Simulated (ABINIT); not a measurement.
# Quasiparticle gap of BaTe (Fm-3m) in ABINIT, part 2 of 3

Aim: the G0W0 gap of BaTe (Fm-3m) on PBE with spin-orbit coupling, step by step.

ABINIT 10.8.3; PBE and many-body steps on it, plane waves. Known limits of the many-body steps: not at the basis limit; screening head approximate; coarse k mesh.

So far. Step 2 (Ground state): The gap is indirect, with the least direct gap 0.37 eV higher.

The database entry behind the starting cell differs from later determinations by our own check (about 0.2 % short), so it need not match the best structure at ambient conditions.

### Step 3. Bands along the symmetry lines

Level of this step: DFT, PBE with spin-orbit coupling, plane waves, norm-conserving pseudopotentials (ABINIT).

The cheap functional maps the bands first; the places of the edges decide which points the dearer methods must see.

run.abi

```
acell 3*1.0 Angstrom
rprim 
  -0.000000000000 3.493000000000 3.493000000000
  3.493000000000 -0.000000000000 3.493000000000
  3.493000000000 3.493000000000 -0.000000000000
ntypat 2
znucl 56 52
natom 2
typat 1 2
xred 
  0.000000000000 0.000000000000 0.000000000000
  0.500000000000 0.500000000000 0.500000000000
pp_dirpath "pseudos"
pseudos "Ba.upf, Te.upf"
ecut 39
nspinor 2
iscf -2
irdden 1
kptopt 0
nkpt 26
kpt 
  0.00000000 0.00000000 0.00000000
  0.12500000 0.00000000 0.12500000
  0.25000000 0.00000000 0.25000000
  0.37500000 0.00000000 0.37500000
  0.50000000 0.00000000 0.50000000
  0.53125000 0.06250000 0.53125000
  0.56250000 0.12500000 0.56250000
  0.59375000 0.18750000 0.59375000
  0.62500000 0.25000000 0.62500000
  0.37500000 0.37500000 0.75000000
  0.28125000 0.28125000 0.56250000
  0.18750000 0.18750000 0.37500000
  0.09375000 0.09375000 0.18750000
  0.00000000 0.00000000 0.00000000
  0.12500000 0.12500000 0.12500000
  0.25000000 0.25000000 0.25000000
  0.37500000 0.37500000 0.37500000
  0.50000000 0.50000000 0.50000000
  0.50000000 0.43750000 0.56250000
  0.50000000 0.37500000 0.62500000
  0.50000000 0.31250000 0.68750000
  0.50000000 0.25000000 0.75000000
  0.50000000 0.18750000 0.68750000
  0.50000000 0.12500000 0.62500000
  0.50000000 0.06250000 0.56250000
  0.50000000 0.00000000 0.50000000
istwfk *1
nband 50
nbdbuf 6
tolwfr 1e-08
nstep 40
prtwf 0
prtvol 0
indata_prefix "in"
outdata_prefix "out"
tmpdata_prefix "tmp"
```

On the command line:

```console
$ OMP_NUM_THREADS=1 mpirun -n 4 abinit run.abi > log
```

Numbers of over 12 decimals in the logs are rounded to 6 here.

Output:

```text
.Version 10.8.3 of ABINIT. v10.8.2 released Aug 2026.

 Symmetries : space group Fm -3 m (#225); Bravais cF (face-center cubic)
[... echo of the input left out ...]
== DATASET  1 ==================================================================
-   mpi_nproc: 4, omp_nthreads: 1 (-1 if OMP is not activated)

--- !DatasetInfo
iteration_state: {dtset: 1, }
dimensions: {natom: 2, nkpt: 26, mband: 50, nsppol: 1, nspinor: 2, nspden: 1, mpw: 6735, }
cutoff_energies: {ecut:  39.0, pawecutdg:  -1.0, }
electrons: {nelect:   3.40000000E+01, charge:   0.00000000E+00, occopt:   1.00000000E+00, tsmear:   1.00000000E-02, }

 Real(R)+Recip(G) space primitive vectors, cartesian coordinates (Bohr,Bohr^-1):
 R(1)=  0.0000000  6.6008134  6.6008134  G(1)= -0.0757482  0.0757482  0.0757482
 R(2)=  6.6008134  0.0000000  6.6008134  G(2)=  0.0757482 -0.0757482  0.0757482
 R(3)=  6.6008134  6.6008134  0.0000000  G(3)=  0.0757482  0.0757482 -0.0757482
 Unit cell volume ucvol=  5.7520461E+02 bohr^3
 Angles (23,13,12)=  6.00000000E+01  6.00000000E+01  6.00000000E+01 degrees

 getcut: wavevector=  0.0000  0.0000  0.0000  ngfft=  54  54  54
         ecut(hartree)=     39.000   => boxcut(ratio)=   2.05841

--- Pseudopotential description ------------------------------------------------
- Ba Generated using ONCVPSP code by D. R. Hamann
- 56.00000  10.00000  180507                  znucl, zion, pspdat
12 -101130 2 -1 1958                          pspcod,pspxc,lmax,lloc,mmax
     nproj     2     4     3     0
     spin-orbit psp
        nprojso     4     4     0
  pspatm : epsatm=   23.17990208
         --- l  ekb(1:nproj) -->
             0    0.627027    6.525432
             1    5.289661    0.530858    0.033354    0.000303
             2    4.560069    0.932858    0.004706
  spin-orbit 1   -0.551468    0.444043    0.109862   -0.004219
  spin-orbit 2    0.300955   -0.056843    0.023348   -0.000046
 pspatm: atomic psp has been read  and splines computed

- Te Generated using ONCVPSP code by D. R. Hamann
- 52.00000  24.00000  180506                  znucl, zion, pspdat
12 -101130 2 -1 1324                          pspcod,pspxc,lmax,lloc,mmax
     nproj     2     4     2     0
     spin-orbit psp
        nprojso     4     4     0
  pspatm : epsatm=   29.25368682
         --- l  ekb(1:nproj) -->
             0   -0.390379    9.116819
             1    3.247198   -0.734078    0.001154   -0.000653
             2   -3.345255   -0.978120
  spin-orbit 1    0.640020   -0.070179    0.052920   -0.003021
  spin-orbit 2    0.069297    0.023186   -0.000392   -0.000053
 pspatm: atomic psp has been read  and splines computed

--------------------------------------------------------------------------------

================================================================================
 prteigrs : about to open file out_EIG
 Non-SCF case, kpt    1 (  0.00000  0.00000  0.00000), residuals and eigenvalues=
[...]
1.48E-04  4.39E-04
[...]
Non-SCF case, kpt    3 (  0.25000  0.00000  0.25000), residuals and eigenvalues=
[...]
Non-SCF case, kpt   25 (  0.50000  0.06250  0.56250), residuals and eigenvalues=
[...]
Non-SCF case, kpt   26 (  0.50000  0.00000  0.50000), residuals and eigenvalues=
[...]
3.3575E-01  3.3575E-01  3.4403E-01  3.4403E-01  3.7739E-01  3.7739E-01
  3.8459E-01  3.8459E-01  3.8577E-01  3.8577E-01  4.5726E-01  4.5726E-01
[...]
--- !ResultsGS
iteration_state: {dtset: 1, }
comment   : Summary of ground state results
lattice_vectors:
- [ -0.0000000,   6.6008134,   6.6008134, ]
- [  6.6008134,  -0.0000000,   6.6008134, ]
- [  6.6008134,   6.6008134,  -0.0000000, ]
lattice_lengths: [   9.33496,    9.33496,    9.33496, ]
lattice_angles: [ 60.000,  60.000,  60.000, ] # degrees, (23, 13, 12)
lattice_volume:   5.7520461E+02
convergence: {deltae:  0.000E+00, res2:  0.000E+00, residm:  9.997E-09, diffor:  0.000E+00, }
etotal    :  -3.09335956E+02
entropy   :   0.00000000E+00
fermie    :   1.81346193E-01
cartesian_stress_tensor: null
pressure_GPa: null
xred      :
- [  0.0000E+00,   0.0000E+00,   0.0000E+00, Ba]
- [  5.0000E-01,   5.0000E-01,   5.0000E-01, Te]
cartesian_forces: null
force_length_stats: {min: null, max: null, mean: null, }

 Integrated electronic density in atomic spheres:
 ------------------------------------------------
 Atom  Sphere_radius  Integrated_density
    1        2.00000          5.24905114
    2        2.00000         19.97232952
================================================================================

 ----iterations are completed or convergence reached----

 Mean square residual over all n,k,spin=   42.932E-10; max=  99.974E-10
 reduced coordinates (array xred) for    2 atoms
       0.000000000000      0.000000000000      0.000000000000
       0.500000000000      0.500000000000      0.500000000000

 cartesian coordinates (angstrom) at end:
    1      0.000000     0.000000     0.000000
    2      3.493000     3.493000     3.493000
 length scales=  1.889726125908  1.889726125908  1.889726125908 bohr
              =  1.000000000000  1.000000000000  1.000000000000 angstroms
 prteigrs : about to open file out_EIG
 Eigenvalues (hartree) for nkpt=  26  k points:
 kpt#   1, nband= 50, wtk=  1.00000, kpt=  0.0000  0.0000  0.0000 (reduced coord)
[...]
kpt#   2, nband= 50, wtk=  1.00000, kpt=  0.1250  0.0000  0.1250 (reduced coord)
[...]
kpt#   3, nband= 50, wtk=  1.00000, kpt=  0.2500  0.0000  0.2500 (reduced coord)
[...]
kpt#  25, nband= 50, wtk=  1.00000, kpt=  0.5000  0.0625  0.5625 (reduced coord)
[...]
0.53650    0.53953
 kpt#  26, nband= 50, wtk=  1.00000, kpt=  0.5000  0.0000  0.5000 (reduced coord)
[...]
0.16779    0.16779    0.22768    0.22768    0.33575    0.33575    0.34403    0.34403
   0.37739    0.37739    0.38459    0.38459    0.38577    0.38577    0.45726    0.45726
   0.54138    0.54687

== END DATASET(S) ==============================================================
================================================================================

 -outvars: echo values of variables after computation  --------
            nband          50
             nkpt          26
          spgroup         225
 [... the other variables as echoed above ...]

 Calculation completed.
```

Elapsed: 2 min, on 4 MPI ranks of Intel Xeon Platinum 8375C at 2.90GHz (Ice Lake), shared host; peak memory 0.64 GiB; 7.9 min of CPU time.

Numbers from this step:

```
gap                        : 1.261 eV
k of the valence top       : 0, 0, 0
k of the conduction bottom : 0.5, 0, 0.5
least direct gap           : 1.630 eV
```

The gap is 1.261 eV, as in the run before at this level.

Electronic bands along the path, in eV, zero at the top of the highest filled band:

| point | band 31 | band 32 | band 33 | band 34 | band 35 | band 36 | band 37 | band 38 |
| --- | --- | --- | --- | --- | --- | --- | --- | --- |
| Γ | 0.00 | 0.00 | 0.00 | 0.00 | 2.66 | 2.66 | 2.66 | 2.66 |
| X | -0.88 | -0.88 | -0.37 | -0.37 | 1.26 | 1.26 | 4.20 | 4.20 |
| U | -1.27 | -1.27 | -0.94 | -0.94 | 2.31 | 2.31 | 4.74 | 4.74 |
| jump to K | -1.27 | -1.27 | -0.94 | -0.94 | 2.31 | 2.31 | 4.74 | 4.74 |
| Γ | 0.00 | 0.00 | 0.00 | 0.00 | 2.66 | 2.66 | 2.66 | 2.66 |
| L | -1.55 | -1.55 | -1.21 | -1.21 | 3.92 | 3.92 | 4.49 | 4.49 |
| W | -1.15 | -1.15 | -1.10 | -1.10 | 3.19 | 3.19 | 3.32 | 3.32 |
| X | -0.88 | -0.88 | -0.37 | -0.37 | 1.26 | 1.26 | 4.20 | 4.20 |

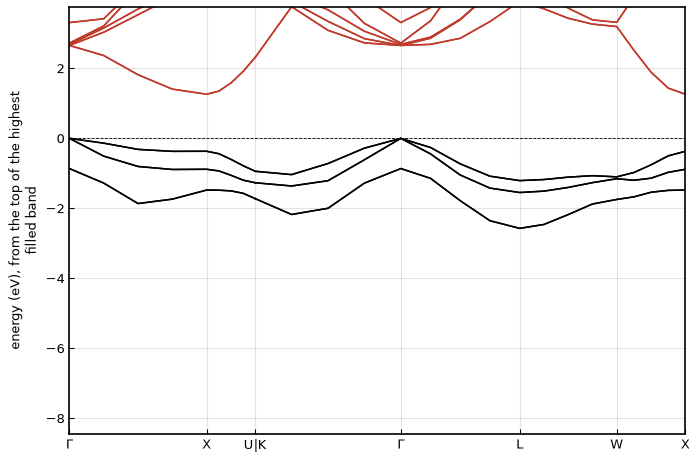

Electronic bands along the path; lines of filled and empty bands in two colours.

### Step 4. Empty states on the mesh, 2×2×2 mesh, 126 bands

The sums over transitions need many empty states on a uniform mesh; this step solves for them.

run.abi

```
acell 3*1.0 Angstrom
rprim 
  -0.000000000000 3.493000000000 3.493000000000
  3.493000000000 -0.000000000000 3.493000000000
  3.493000000000 3.493000000000 -0.000000000000
ntypat 2
znucl 56 52
natom 2
typat 1 2
xred 
  0.000000000000 0.000000000000 0.000000000000
  0.500000000000 0.500000000000 0.500000000000
pp_dirpath "pseudos"
pseudos "Ba.upf, Te.upf"
ecut 39
nspinor 2
ngkpt 2 2 2
nshiftk 1
shiftk 0 0 0
kptopt 1
chksymbreak 0
iscf -2
irdden 1
istwfk *1
nband 126
nbdbuf 10
tolwfr 1e-09
nstep 60
prtvol 0
indata_prefix "in"
outdata_prefix "out"
tmpdata_prefix "tmp"
```

On the command line:

```console
$ OMP_NUM_THREADS=1 mpirun -n 3 abinit run.abi > log
```

Output:

```text
.Version 10.8.3 of ABINIT. v10.8.2 released Aug 2026.

 Symmetries : space group Fm -3 m (#225); Bravais cF (face-center cubic)
[... echo of the input left out ...]
== DATASET  1 ==================================================================
-   mpi_nproc: 3, omp_nthreads: 1 (-1 if OMP is not activated)

--- !DatasetInfo
iteration_state: {dtset: 1, }
dimensions: {natom: 2, nkpt: 3, mband: 126, nsppol: 1, nspinor: 2, nspden: 1, mpw: 6735, }
cutoff_energies: {ecut:  39.0, pawecutdg:  -1.0, }
electrons: {nelect:   3.40000000E+01, charge:   0.00000000E+00, occopt:   1.00000000E+00, tsmear:   1.00000000E-02, }

 Real(R)+Recip(G) space primitive vectors, cartesian coordinates (Bohr,Bohr^-1):
 R(1)=  0.0000000  6.6008134  6.6008134  G(1)= -0.0757482  0.0757482  0.0757482
 R(2)=  6.6008134  0.0000000  6.6008134  G(2)=  0.0757482 -0.0757482  0.0757482
 R(3)=  6.6008134  6.6008134  0.0000000  G(3)=  0.0757482  0.0757482 -0.0757482
 Unit cell volume ucvol=  5.7520461E+02 bohr^3
 Angles (23,13,12)=  6.00000000E+01  6.00000000E+01  6.00000000E+01 degrees

 getcut: wavevector=  0.0000  0.0000  0.0000  ngfft=  54  54  54
         ecut(hartree)=     39.000   => boxcut(ratio)=   2.05841

--- Pseudopotential description ------------------------------------------------
- Ba Generated using ONCVPSP code by D. R. Hamann
- 56.00000  10.00000  180507                  znucl, zion, pspdat
12 -101130 2 -1 1958                          pspcod,pspxc,lmax,lloc,mmax
     nproj     2     4     3     0
     spin-orbit psp
        nprojso     4     4     0
  pspatm : epsatm=   23.17990208
         --- l  ekb(1:nproj) -->
             0    0.627027    6.525432
             1    5.289661    0.530858    0.033354    0.000303
             2    4.560069    0.932858    0.004706
  spin-orbit 1   -0.551468    0.444043    0.109862   -0.004219
  spin-orbit 2    0.300955   -0.056843    0.023348   -0.000046
 pspatm: atomic psp has been read  and splines computed

- Te Generated using ONCVPSP code by D. R. Hamann
- 52.00000  24.00000  180506                  znucl, zion, pspdat
12 -101130 2 -1 1324                          pspcod,pspxc,lmax,lloc,mmax
     nproj     2     4     2     0
     spin-orbit psp
        nprojso     4     4     0
  pspatm : epsatm=   29.25368682
         --- l  ekb(1:nproj) -->
             0   -0.390379    9.116819
             1    3.247198   -0.734078    0.001154   -0.000653
             2   -3.345255   -0.978120
  spin-orbit 1    0.640020   -0.070179    0.052920   -0.003021
  spin-orbit 2    0.069297    0.023186   -0.000392   -0.000053
 pspatm: atomic psp has been read  and splines computed

--------------------------------------------------------------------------------

================================================================================
 prteigrs : about to open file out_EIG
 Non-SCF case, kpt    1 (  0.00000  0.00000  0.00000), residuals and eigenvalues=
  5.18E-10  5.31E-10  3.63E-10  4.66E-10  4.64E-10  3.19E-10  5.00E-10  6.55E-10
  8.77E-11  1.71E-10  8.16E-10  6.83E-10  9.85E-11  1.16E-10  5.29E-10  6.70E-10
  7.45E-11  7.84E-10  2.56E-10  6.22E-10  2.11E-10  3.58E-10  1.94E-10  3.87E-10
[...]
1.16E-09  2.19E-09  8.16E-10  8.11E-10  6.20E-07  7.50E-07
 -5.6179E+00 -5.6179E+00 -4.0304E+00 -4.0304E+00 -3.6734E+00 -3.6734E+00
 -3.6734E+00 -3.6734E+00 -1.1421E+00 -1.1421E+00 -1.1421E+00 -1.1421E+00
[...]
1.2536E+00  1.2536E+00  1.2553E+00  1.2553E+00  1.2952E+00  1.2953E+00
 prteigrs : prtvol=0 or 1, do not print more k-points.

--- !ResultsGS
iteration_state: {dtset: 1, }
comment   : Summary of ground state results
lattice_vectors:
- [ -0.0000000,   6.6008134,   6.6008134, ]
- [  6.6008134,  -0.0000000,   6.6008134, ]
- [  6.6008134,   6.6008134,  -0.0000000, ]
lattice_lengths: [   9.33496,    9.33496,    9.33496, ]
lattice_angles: [ 60.000,  60.000,  60.000, ] # degrees, (23, 13, 12)
lattice_volume:   5.7520461E+02
convergence: {deltae:  0.000E+00, res2:  0.000E+00, residm:  9.967E-10, diffor:  0.000E+00, }
etotal    :  -3.09335956E+02
entropy   :   0.00000000E+00
fermie    :   1.81346193E-01
cartesian_stress_tensor: null
pressure_GPa: null
xred      :
- [  0.0000E+00,   0.0000E+00,   0.0000E+00, Ba]
- [  5.0000E-01,   5.0000E-01,   5.0000E-01, Te]
cartesian_forces: null
force_length_stats: {min: null, max: null, mean: null, }

 Integrated electronic density in atomic spheres:
 ------------------------------------------------
 Atom  Sphere_radius  Integrated_density
    1        2.00000          5.24905114
    2        2.00000         19.97232952
================================================================================

 ----iterations are completed or convergence reached----

 Mean square residual over all n,k,spin=   43.547E-11; max=  99.667E-11
 reduced coordinates (array xred) for    2 atoms
       0.000000000000      0.000000000000      0.000000000000
       0.500000000000      0.500000000000      0.500000000000

 cartesian coordinates (angstrom) at end:
    1      0.000000     0.000000     0.000000
    2      3.493000     3.493000     3.493000
 length scales=  1.889726125908  1.889726125908  1.889726125908 bohr
              =  1.000000000000  1.000000000000  1.000000000000 angstroms
 prteigrs : about to open file out_EIG
 Eigenvalues (hartree) for nkpt=   3  k points:
 kpt#   1, nband=126, wtk=  0.12500, kpt=  0.0000  0.0000  0.0000 (reduced coord)
[...]
1.15275    1.15275    1.18294    1.18294    1.18294    1.18294    1.18294    1.18294
   1.24292    1.24292    1.24436    1.24436    1.24436    1.24436    1.25360    1.25360
   1.25360    1.25360    1.25526    1.25526    1.29519    1.29532
 prteigrs : prtvol=0 or 1, do not print more k-points.

== END DATASET(S) ==============================================================
================================================================================

 -outvars: echo values of variables after computation  --------
            nband         126
             nkpt           3
          spgroup         225
 [... the other variables as echoed above ...]

 Calculation completed.
```

The job ended after 81 s (3 MPI ranks; peak memory 0.4 GiB).

Numbers from this step:

```
gap                                                           : 1.261 eV
k of the valence top                                          : 0, 0, 0
k of the conduction bottom                                    : 0.5, 0.5, 0
least direct gap                                              : 1.630 eV
k points computed                                             : 3
lowest point of the top converged band, above the valence top : 28.82 eV
```

On this mesh the gap is 1.261 eV.

### Step 5. Screening, 2×2×2 mesh, 116 bands, screening to 98 eV

The RPA dielectric matrix is built and inverted for each q.

This step: RPA screening on PBE with spin-orbit coupling, plane waves, norm-conserving pseudopotentials.

run.abi, as its differences from that of step 4:

```diff
@@ -21,10 +21,11 @@
 chksymbreak 0
-iscf -2
-irdden 1
 istwfk *1
-nband 126
-nbdbuf 10
-tolwfr 1e-09
-nstep 60
-prtvol 0
+occopt 1
+irdwfk 1
+optdriver 3
+nband 116
+ecuteps 3.6
+inclvkb 0
+awtr 1
+symchi 1
 indata_prefix "in"
```

On the command line:

```console
$ OMP_NUM_THREADS=1 mpirun -n 4 abinit run.abi > log
```

Output:

```text
.Version 10.8.3 of ABINIT. v10.8.2 released Aug 2026.

 Symmetries : space group Fm -3 m (#225); Bravais cF (face-center cubic)
[... echo of the input left out ...]
== DATASET  1 ==================================================================
-   mpi_nproc: 4, omp_nthreads: 1 (-1 if OMP is not activated)

--- !DatasetInfo
iteration_state: {dtset: 1, }
dimensions: {natom: 2, nkpt: 3, mband: 116, nsppol: 1, nspinor: 2, nspden: 1, mpw: 6735, }
cutoff_energies: {ecut:  39.0, pawecutdg:  -1.0, }
electrons: {nelect:   3.40000000E+01, charge:   0.00000000E+00, occopt:   1.00000000E+00, tsmear:   1.00000000E-02, }

 SCREENING: Calculation of the susceptibility and dielectric matrices

 Based on a program developped by R.W. Godby, V. Olevano, G. Onida, and L. Reining.
 Incorporated in ABINIT by V. Olevano, G.-M. Rignanese, and M. Torrent.
.Using double precision arithmetic ; gwpc =  8

[... cell and pseudopotentials left out ...]
--------------------------------------------------------------------------------

 ==== K-mesh for the wavefunctions ====
 Number of points in the irreducible wedge :     3
[... list of points left out ...]
 Together with 48 symmetry operations and time-reversal symmetry
 yields     8 points in the full Brillouin Zone.

 ==== Q-mesh for the screening function ====
 Number of points in the irreducible wedge :     3
[... list of points left out ...]
 Together with 48 symmetry operations and time-reversal symmetry
 yields     8 points in the full Brillouin Zone.

 setmesh: FFT mesh size selected  =    36x   36x   36
          total number of points  =        46656

 vcoul_init : cutoff-mode = AUXILIARY_FUNCTION
 q-points for optical limit:   1
     1)      0.000010    0.000020    0.000030

- screening: taking advantage of time-reversal symmetry
- Maximum band index for partially occupied states nbvw = 34
- Remaining bands to be divided among processors   nbcw = 82
- Number of bands treated by each node ~20

 Number of electrons calculated from density =   34.0000; Expected =   34.0000
 average of density, n =  0.059109
 r_s =    1.5925
 omega_plasma =   23.4522 [eV]

 calculating chi0 at frequencies [eV] :
  1    0.000000E+00    0.000000E+00
  2    0.000000E+00    2.345222E+01

--------------------------------------------------------------------------------
  q-point number  1        q = ( 0.000000, 0.000000, 0.000000) [r.l.u.]
--------------------------------------------------------------------------------
[... chi0 elements left out ...]
 For q-point:  0.000010 0.000020 0.000030
  dielectric constant =  13.2044
  dielectric constant without local fields =  16.0287

  Average fulfillment of the sum rule on Im[epsilon] for q-point    1 :     38.96  [%]
[... wings left out ...]
  q-point number  2        q = ( 0.500000, 0.000000, 0.000000) [r.l.u.]
--------------------------------------------------------------------------------
[... chi0 elements left out ...]
  Average fulfillment of the sum rule on Im[epsilon] for q-point    2 :     46.30  [%]

 [... 1 further q-points ...]
```

It took 19 s on 4 MPI ranks; peak memory 1.5 GiB.

This step gave:

```yaml
eps_infinity_with_local_fields_on_this_mesh_along_the_program_s_q_direction: 13.20
the_same_without_local_fields: 16.03
plasma_frequency: 23.45 eV
plane_waves_in_the_screening_matrix: 169
```

Local fields lower ε∞ by 18 %. On a Γ-centred mesh this coarse the value itself is usually too large, while a short band sum pulls it down.

(Part 2 of 3 ends here.)

[Paths, hosts, dates, memory and timing lines, banners, echoed tables and standing remarks are left out of the program output.]

[Logs are printed without paths, hosts, clocks, repeated set-up lines and the standing remarks that a program may print on its own settings, such as how far it seeks lower states.]

[Runs of the session that timed out or met a known fault of the program may be left out.]

[Hosts, paths, dates, database ids (printed as entryN), source tags and the programs' standing remarks are cut or masked in the printed files.]

[G0W0 gaps are taken among the corrected bands and points alone; a level outside them can change the order at an edge.]

[Where the unnamed code stands beside ABINIT at settings called matched, ABINIT's density can come from a denser mesh and the files from another edition; pairs whose starting gaps differed by over 0.03 eV were left out, so agreement reads better than it is.]
